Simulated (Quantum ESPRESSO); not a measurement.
# Projected density of states of magnetic NdH2

Where do the states of the two spins of NdH2 lie?

Method: PBE with U = 7.5 eV on Nd f (atomic projectors); plane waves with SSSP 1.3 efficiency PBE potentials, no spin-orbit coupling, in Quantum ESPRESSO 7.5.

### 1. The structure

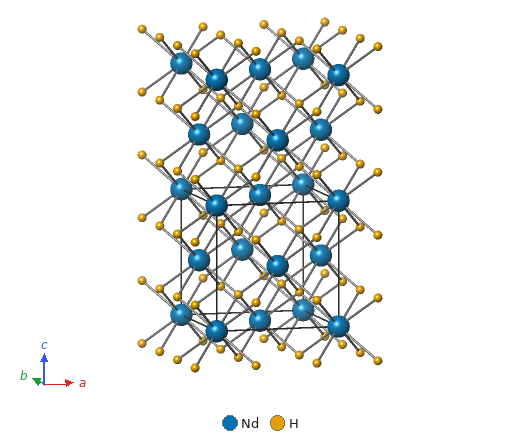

The cell as given, slightly off an axis (neodymium blue, hydrogen orange). 1×1×2 cells are drawn. This picture shows the conventional cell, with its axes. Some periodic images of atoms are drawn too.

The cell comes from the Crystallography Open Database.

### 2. The magnetic state

This state came out lowest in a comparison of starts that is told elsewhere.

Contents of pw.in:

```
&CONTROL
  calculation = 'scf'
  prefix = 'pwscf'
  outdir = './tmp'
  pseudo_dir = './pseudo'
  disk_io = 'low'
/
&SYSTEM
  ibrav = 0
  celldm(1) = 8
  nat = 3
  ntyp = 2
  ecutwfc = 60
  ecutrho = 480
  nbnd = 20
  occupations = 'smearing'
  smearing = 'fd'
  degauss = 0.00999582
  nspin = 2
  starting_magnetization(1) = 0.2143
  starting_magnetization(2) = 0
/
&ELECTRONS
  conv_thr = 6d-09
  electron_maxstep = 150
  mixing_beta = 0.3
/
ATOMIC_SPECIES
Nd    144.2420 Nd.paw.z_14.atompaw.wentzcovitch.v1.2.upf
H       1.0080 H.pbe-rrkjus_psl.1.0.0.UPF
CELL_PARAMETERS alat
   0.0000000000000    0.6460501188564    0.6460501188564
   0.6460501188564    0.0000000000000    0.6460501188564
   0.6460501188564    0.6460501188564    0.0000000000000
ATOMIC_POSITIONS crystal
Nd      0.0000000000    0.0000000000    0.0000000000
H       0.2500000000    0.2500000000    0.2500000000
H       0.7500000000    0.7500000000    0.7500000000
K_POINTS automatic
8 8 8 0 0 0
HUBBARD {atomic}
U Nd-4f 7.5000
```

Launch:

```console
> OMP_NUM_THREADS=1 mpirun -n 2 pw.x -nk 2 -in pw.in > pw.out
```

The program printed:

```text
Program PWSCF v.7.5 starts

     file Nd.paw.z_14.atompaw.wentzcovitch.v1.2.upf: wavefunction(s)  6S 0P 5D 0D 0F renormalized
     Message from routine setup:
     using ibrav=0 with symmetry is DISCOURAGED, use correct ibrav instead

     K-points division:     npool     =       2
     Subspace diagonalization in iterative solution of the eigenvalue problem:

     bravais-lattice index     =            0
     lattice parameter (alat)  =       8.0000  a.u.
     unit-cell volume          =     276.1205 (a.u.)^3
     number of atoms/cell      =            3
     number of atomic types    =            2
     number of electrons       =        16.00
     number of Kohn-Sham states=           20
     kinetic-energy cutoff     =      60.0000  Ry
     charge density cutoff     =     480.0000  Ry
     scf convergence threshold =      6.0E-09
     mixing beta               =       0.3000
     number of iterations used =            8  plain     mixing
     Exchange-correlation= PBE
                           (   1   4   3   4   0   0   0)
     Hubbard projectors: atomic
     Hubbard parameters of DFT+U (Dudarev formulation) in eV:
     U(Nd-4f) =  7.5000

     Internal variables: lda_plus_u =T, lda_plus_u_kind = 0

     Internal variables: orbital_resolved =F, hub_pot_fix =F, apply_U = F

     celldm(1)=   8.000000  celldm(2)=   0.000000  celldm(3)=   0.000000
     celldm(4)=   0.000000  celldm(5)=   0.000000  celldm(6)=   0.000000

     crystal axes: (cart. coord. in units of alat)
               a(1) = (   0.000000   0.646050   0.646050 )
               a(2) = (   0.646050   0.000000   0.646050 )
               a(3) = (   0.646050   0.646050   0.000000 )

     reciprocal axes: (cart. coord. in units 2 pi/alat)
               b(1) = ( -0.773934  0.773934  0.773934 )
               b(2) = (  0.773934 -0.773934  0.773934 )
               b(3) = (  0.773934  0.773934 -0.773934 )

     PseudoPot. # 1 for Nd read from file:
     Nd.paw.z_14.atompaw.wentzcovitch.v1.2.upf
     Pseudo is Projector augmented-wave + core cor, Zval = 14.0

     PseudoPot. # 2 for H  read from file:
     H.pbe-rrkjus_psl.1.0.0.UPF
     Pseudo is Ultrasoft, Zval =  1.0

     atomic species   valence    mass     pseudopotential
     Nd               14.00   144.24200     Nd( 1.00)
     H                 1.00     1.00800     H ( 1.00)

     Starting magnetic structure
     atomic species   magnetization
     Nd              0.214
     H               0.000

     48 Sym. Ops., with inversion, found

   Cartesian axes

     site n.     atom                  positions (alat units)
         1        Nd     tau(   1) = (   0.0000000   0.0000000   0.0000000  )
         2        H      tau(   2) = (   0.3230251   0.3230251   0.3230251  )
         3        H      tau(   3) = (   0.9690752   0.9690752   0.9690752  )

     number of k points=    29  Fermi-Dirac smearing, width (Ry)=  0.0100
                       cart. coord. in units 2pi/alat
        k(    1) = (   0.0000000   0.0000000   0.0000000), wk =   0.0019531
        k(    2) = (   0.0967417   0.0967417  -0.0967417), wk =   0.0156250
        k(    3) = (   0.1934834   0.1934834  -0.1934834), wk =   0.0156250
        k(    4) = (   0.2902252   0.2902252  -0.2902252), wk =   0.0156250
        k(    5) = (  -0.3869669  -0.3869669   0.3869669), wk =   0.0078125
        [... 24 further k-points ...]

     Dense  grid:    49061 G-vectors     FFT dimensions: (  54,  54,  54)

     Smooth grid:    17261 G-vectors     FFT dimensions: (  40,  40,  40)

     Generating pointlists ...
     new r_m :   0.2308 (alat units)  1.8463 (a.u.) for type    1
     new r_m :   0.2308 (alat units)  1.8463 (a.u.) for type    2

     Initial potential from superposition of free atoms

     starting charge      15.9938, renormalised to      16.0000

     STARTING HUBBARD OCCUPATIONS:

     =================== HUBBARD OCCUPATIONS ===================
     ------------------------ ATOM    1 ------------------------
     Tr[ns(  1)] (up, down, total) =   3.00000  0.00000  3.00000
     Atomic magnetic moment for atom   1 =   3.00000
     [... lines left out ...]
     Number of occupied Hubbard levels =    3.0000

     Atomic wfc used for Hubbard projectors are NOT orthogonalized

     Starting wfcs are   34 randomized atomic wfcs
     Checking if some PAW data can be deallocated...

     Self-consistent Calculation

     iteration #  1     ecut=    60.00 Ry     beta= 0.30
     Davidson diagonalization with overlap
     ethr =  1.00E-02,  avg # of iterations =  5.4

     =================== HUBBARD OCCUPATIONS ===================
     ------------------------ ATOM    1 ------------------------
     Tr[ns(  1)] (up, down, total) =   3.32271  0.02545  3.34817
     Atomic magnetic moment for atom   1 =   3.29726
     [... lines left out ...]
     Number of occupied Hubbard levels =    3.3482

     total energy              =    -539.33946752 Ry
     estimated scf accuracy    <       0.21555874 Ry

     total magnetization       =     3.64 Bohr mag/cell
     absolute magnetization    =     3.70 Bohr mag/cell

     iteration #  2     ecut=    60.00 Ry     beta= 0.30
     Davidson diagonalization with overlap
     ethr =  1.35E-03,  avg # of iterations =  1.2

     total energy              =    -539.44962059 Ry
     estimated scf accuracy    <       0.36616836 Ry

     total magnetization       =     3.84 Bohr mag/cell
     absolute magnetization    =     3.90 Bohr mag/cell

     [... further iterations left out ...]

     iteration # 15     ecut=    60.00 Ry     beta= 0.30
     Davidson diagonalization with overlap
     ethr =  4.48E-09,  avg # of iterations =  2.1

     total energy              =    -539.80477295 Ry
     estimated scf accuracy    <       0.00000002 Ry

     total magnetization       =     3.17 Bohr mag/cell
     absolute magnetization    =     3.22 Bohr mag/cell

     iteration # 16     ecut=    60.00 Ry     beta= 0.30
     Davidson diagonalization with overlap
     ethr =  1.19E-10,  avg # of iterations =  2.3

     Magnetic moment per site  (integrated on atomic sphere of radius R)
     atom   1 (R=0.231)  charge=  9.5538  magn=  2.9068
     atom   2 (R=0.231)  charge=  1.4267  magn= -0.0021
     atom   3 (R=0.231)  charge=  1.4267  magn= -0.0021

     End of self-consistent calculation

     =================== HUBBARD OCCUPATIONS ===================
     ------------------------ ATOM    1 ------------------------
     Tr[ns(  1)] (up, down, total) =   3.03654  0.03170  3.06824
     Atomic magnetic moment for atom   1 =   3.00484
     [... lines left out ...]
     Number of occupied Hubbard levels =    3.0682

     [... lines left out ...]
     the Fermi energy is    10.2451 ev

!    total energy              =    -539.80477295 Ry
     estimated scf accuracy    <          6.5E-10 Ry
     smearing contrib. (-TS)   =      -0.00350166 Ry
     internal energy E=F+TS    =    -539.80127129 Ry

     The total energy is F=E-TS. E is the sum of the following terms:
     one-electron contribution =     -26.82207064 Ry
     hartree contribution      =      24.59415730 Ry
     xc contribution           =     -15.50004853 Ry
     ewald contribution        =     -92.37775666 Ry
     Hubbard energy            =       0.01904055 Ry
     one-center paw contrib.   =    -429.71459330 Ry

     total magnetization       =     3.17 Bohr mag/cell
     absolute magnetization    =     3.22 Bohr mag/cell

     convergence has been achieved in  16 iterations

=------------------------------------------------------------------------------=
   JOB DONE.
=------------------------------------------------------------------------------=
```

Run time: 79 s. Hardware: 2 MPI ranks of Arm Neoverse V1, shared host; peak memory 0.67 GiB; 2.6 min of CPU time.

Spin moment in the atom's sphere by atom:

```csv
atom,spin moment in the atom's sphere (μB)
Nd1,2.91
H2,0.00
H3,0.00
```

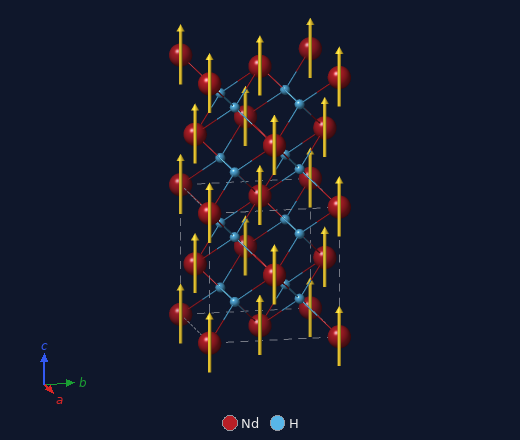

Spin moment in the atom's sphere as arrows, the longest 2.91 μB. Up and down stand for the sign. Arrows give size and sign along the axis of quantisation, drawn up and down the page. 1×1×2 conventional cells are drawn. Some periodic images of atoms are drawn too.

Read from the output:

| Property | Result |
| --- | --- |
| smearing term TS | 0.04764 eV |
| magnetization | 3.168 μB |
| absolute magnetization | 3.217 μB |
| final state | ferromagnetic |

### 3. Projected density of states

Contents of projwfc.in:

```
&PROJWFC
  prefix = 'pwscf'
  outdir = './tmp'
  filpdos = 'pdos'
  ngauss = 0
  degauss = 0.01
  DeltaE = 0.05
  Emin = 1.25
  Emax = 15.25
/
```

Launch:

```console
> OMP_NUM_THREADS=1 mpirun -n 2 projwfc.x -nk 2 -in projwfc.in > projwfc.out
```

The program printed:

```text
[banner, memory and clock lines left out]
Program PROJWFC v.7.5 starts

     [... lines left out ...]
     file Nd.paw.z_14.atompaw.wentzcovitch.v1.2.upf: wavefunction(s)  6S 0P 5D 0D 0F renormalized

     IMPORTANT: XC functional enforced from input :
     Exchange-correlation= PBE
                           (   1   4   3   4   0   0   0)
     Any further DFT definition will be discarded
     Please, verify this is what you really want

     G-vector sticks info

     Gaussian broadening (read from input): ngauss,degauss=   0    0.010000

     Calling projwave ....

  Problem Sizes
  natomwfc =           34
  nbnd     =           20
  nkstot   =           58
  npwx     =         2200
  nkb      =           36

     Atomic states used for projection
     (read from pseudopotential files):

     state #   1: atom   1 (Nd ), wfc  1 (l=0 m= 1)
     state #   2: atom   1 (Nd ), wfc  2 (l=0 m= 1)
     state #   3: atom   1 (Nd ), wfc  3 (l=1 m= 1)
     state #   4: atom   1 (Nd ), wfc  3 (l=1 m= 2)
     state #   5: atom   1 (Nd ), wfc  3 (l=1 m= 3)
     state #   6: atom   1 (Nd ), wfc  4 (l=1 m= 1)
     state #   7: atom   1 (Nd ), wfc  4 (l=1 m= 2)
     state #   8: atom   1 (Nd ), wfc  4 (l=1 m= 3)
     state #   9: atom   1 (Nd ), wfc  5 (l=2 m= 1)
     state #  10: atom   1 (Nd ), wfc  5 (l=2 m= 2)
     state #  11: atom   1 (Nd ), wfc  5 (l=2 m= 3)
     state #  12: atom   1 (Nd ), wfc  5 (l=2 m= 4)
     state #  13: atom   1 (Nd ), wfc  5 (l=2 m= 5)
     state #  14: atom   1 (Nd ), wfc  6 (l=2 m= 1)
     state #  15: atom   1 (Nd ), wfc  6 (l=2 m= 2)
     state #  16: atom   1 (Nd ), wfc  6 (l=2 m= 3)
     state #  17: atom   1 (Nd ), wfc  6 (l=2 m= 4)
     state #  18: atom   1 (Nd ), wfc  6 (l=2 m= 5)
     state #  19: atom   1 (Nd ), wfc  7 (l=3 m= 1)
     state #  20: atom   1 (Nd ), wfc  7 (l=3 m= 2)
     state #  21: atom   1 (Nd ), wfc  7 (l=3 m= 3)
     state #  22: atom   1 (Nd ), wfc  7 (l=3 m= 4)
     state #  23: atom   1 (Nd ), wfc  7 (l=3 m= 5)
     state #  24: atom   1 (Nd ), wfc  7 (l=3 m= 6)
     state #  25: atom   1 (Nd ), wfc  7 (l=3 m= 7)
     state #  26: atom   1 (Nd ), wfc  8 (l=3 m= 1)
     state #  27: atom   1 (Nd ), wfc  8 (l=3 m= 2)
     state #  28: atom   1 (Nd ), wfc  8 (l=3 m= 3)
     state #  29: atom   1 (Nd ), wfc  8 (l=3 m= 4)
     state #  30: atom   1 (Nd ), wfc  8 (l=3 m= 5)
     state #  31: atom   1 (Nd ), wfc  8 (l=3 m= 6)
     state #  32: atom   1 (Nd ), wfc  8 (l=3 m= 7)
     state #  33: atom   2 (H  ), wfc  1 (l=0 m= 1)
     state #  34: atom   3 (H  ), wfc  1 (l=0 m= 1)

 [... projections of the bands left out ...]

Lowdin Charges:

     Atom #   1: total charge =  13.6927, s =  2.2740, p =  5.9341, d =  2.2738, f =  3.2108
                 spin up      =   8.4463, s =  1.1416,
                 spin up      =   8.4463, p =  2.9703, pz=  0.9901, px=  0.9901, py=  0.9901,
                 spin up      =   8.4463, d =  1.2283, dz2=  0.2704, dxz=  0.2292, dyz=  0.2292, dx2-y2=  0.2704, dxy=  0.2292,
                 spin up      =   8.4463, f =  3.1061, fz3=  0.0179, fxz2=  0.6365, fyz2=  0.6365, fzx2-zy2=  1.0076, fxyz=  0.0295, fx3-3xy2=  0.3891, f3yx2-y3=  0.3891,
                 spin down    =   5.2464, s =  1.1324,
                 spin down    =   5.2464, p =  2.9638, pz=  0.9879, px=  0.9879, py=  0.9879,
                 spin down    =   5.2464, d =  1.0455, dz2=  0.2023, dxz=  0.2137, dyz=  0.2137, dx2-y2=  0.2023, dxy=  0.2137,
                 spin down    =   5.2464, f =  0.1047, fz3=  0.0158, fxz2=  0.0117, fyz2=  0.0117, fzx2-zy2=  0.0093, fxyz=  0.0294, fx3-3xy2=  0.0133, f3yx2-y3=  0.0133,
                 polarization =   3.1999, s =  0.0092, p =  0.0065, d =  0.1828, f =  3.0014
     Atom #   2: total charge =   1.1469, s =  1.1469, p =  0.0000, d =  0.0000, f =  0.0000
                 spin up      =   0.5649, s =  0.5649,
                 spin up      =   0.5649, p =  0.0000, pz=  0.0000, px=  0.0000, py=  0.0000,
                 spin up      =   0.5649, d =  0.0000, dz2=  0.0000, dxz=  0.0000, dyz=  0.0000, dx2-y2=  0.0000, dxy=  0.0000,
                 spin up      =   0.5649, f =  0.0000, fz3=  0.0000, fxz2=  0.0000, fyz2=  0.0000, fzx2-zy2=  0.0000, fxyz=  0.0000, fx3-3xy2=  0.0000, f3yx2-y3=  0.0000,
                 spin down    =   0.5820, s =  0.5820,
                 spin down    =   0.5820, p =  0.0000, pz=  0.0000, px=  0.0000, py=  0.0000,
                 spin down    =   0.5820, d =  0.0000, dz2=  0.0000, dxz=  0.0000, dyz=  0.0000, dx2-y2=  0.0000, dxy=  0.0000,
                 spin down    =   0.5820, f =  0.0000, fz3=  0.0000, fxz2=  0.0000, fyz2=  0.0000, fzx2-zy2=  0.0000, fxyz=  0.0000, fx3-3xy2=  0.0000, f3yx2-y3=  0.0000,
                 polarization =  -0.0171, s = -0.0171, p =  0.0000, d =  0.0000, f =  0.0000
     Atom #   3: total charge =   1.1469, s =  1.1469, p =  0.0000, d =  0.0000, f =  0.0000
                 spin up      =   0.5649, s =  0.5649,
                 spin up      =   0.5649, p =  0.0000, pz=  0.0000, px=  0.0000, py=  0.0000,
                 spin up      =   0.5649, d =  0.0000, dz2=  0.0000, dxz=  0.0000, dyz=  0.0000, dx2-y2=  0.0000, dxy=  0.0000,
                 spin up      =   0.5649, f =  0.0000, fz3=  0.0000, fxz2=  0.0000, fyz2=  0.0000, fzx2-zy2=  0.0000, fxyz=  0.0000, fx3-3xy2=  0.0000, f3yx2-y3=  0.0000,
                 spin down    =   0.5820, s =  0.5820,
                 spin down    =   0.5820, p =  0.0000, pz=  0.0000, px=  0.0000, py=  0.0000,
                 spin down    =   0.5820, d =  0.0000, dz2=  0.0000, dxz=  0.0000, dyz=  0.0000, dx2-y2=  0.0000, dxy=  0.0000,
                 spin down    =   0.5820, f =  0.0000, fz3=  0.0000, fxz2=  0.0000, fyz2=  0.0000, fzx2-zy2=  0.0000, fxyz=  0.0000, fx3-3xy2=  0.0000, f3yx2-y3=  0.0000,
                 polarization =  -0.0171, s = -0.0171, p =  0.0000, d =  0.0000, f =  0.0000
     Spilling Parameter:   0.0008
```

The job ended after 3.9 s (2 MPI ranks; peak memory 0.27 GiB).

The density of states has structure finer than the step of the table below, so its rows give means over 1 eV, whole bins alone (the curve runs from -9.00 to 5.05 eV). Peaks (eV: height): up -6.3: 11.2, -4.8: 1.43, 2.1: 11.2; down 3.6: 12.5, 4.6: 6.27; Nd1 f up -6.3: 11, 2.1: 10.2; Nd1 f down 3.6: 11.9, 4.6: 5.58.

Gaussian broadening of 0.136 eV on the SCF mesh. The density of states by energy, zero at the Fermi level; means over each step; values in states/eV/cell:

| energy (eV) | up | down | Nd1 f up | Nd1 f down |
| --- | --- | --- | --- | --- |
| -8 | 0 | 0 | 0 | 0 |
| -7 | 0.0930 | 0.0199 | 0.0631 | 0 |
| -6 | 3.10 | 0.111 | 2.92 | 1.4e-4 |
| -5 | 0.684 | 0.649 | 0.00641 | 0.00195 |
| -4 | 0.799 | 0.762 | 0.0113 | 0.00840 |
| -3 | 0.311 | 0.436 | 0.00878 | 0.0103 |
| -2 | 0.0689 | 0.0264 | 0.00194 | 0.00178 |
| -1 | 0.316 | 0.218 | 0.00326 | 0.00137 |
| 0 | 0.417 | 0.384 | 0.0125 | 0.00515 |
| 1 | 0.536 | 0.409 | 0.0135 | 0.00814 |
| 2 | 4.41 | 0.754 | 3.66 | 0.0379 |
| 3 | 0.792 | 2.45 | 0.252 | 1.86 |
| 4 | 0.823 | 4.31 | 0.0109 | 3.78 |

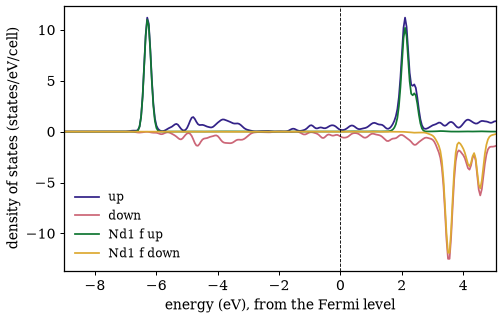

Density of states, plotted against energy. Down spins are drawn negative.

### 4. What came out

```json
{
  "state": "ferromagnetic",
  "largest moment in a sphere": "2.91 μB"
}
```

What this shows: The most distinct maxima of the density of states (up) lie at -6.30, -4.80 and 2.10 eV, the highest at -6.30 eV. These are Kohn–Sham states without spin–orbit coupling, on the mesh of the self-consistent run. Open 4f shells have many stationary orbital fillings, so the state need not be the lowest, and spin-only moments miss the orbital part. Energies are free energies at an electronic temperature of 1580 K, which lowers moments and differences where the moments are itinerant.

[Logs and program files are shortened in this print: banners, set-up blocks, solver, clock and traceback lines can be left out without a mark of their own.]

[Logs are printed without paths, hosts, clocks, repeated set-up lines and the standing remarks that a program may print on its own settings, such as how far it seeks lower states.]

[Hosts, paths, dates, database ids (printed as entryN), source tags and the programs' standing remarks are cut or masked in the printed files.]

[Where a cell is said to come from a database of computed structures, the database is the Materials Project.]
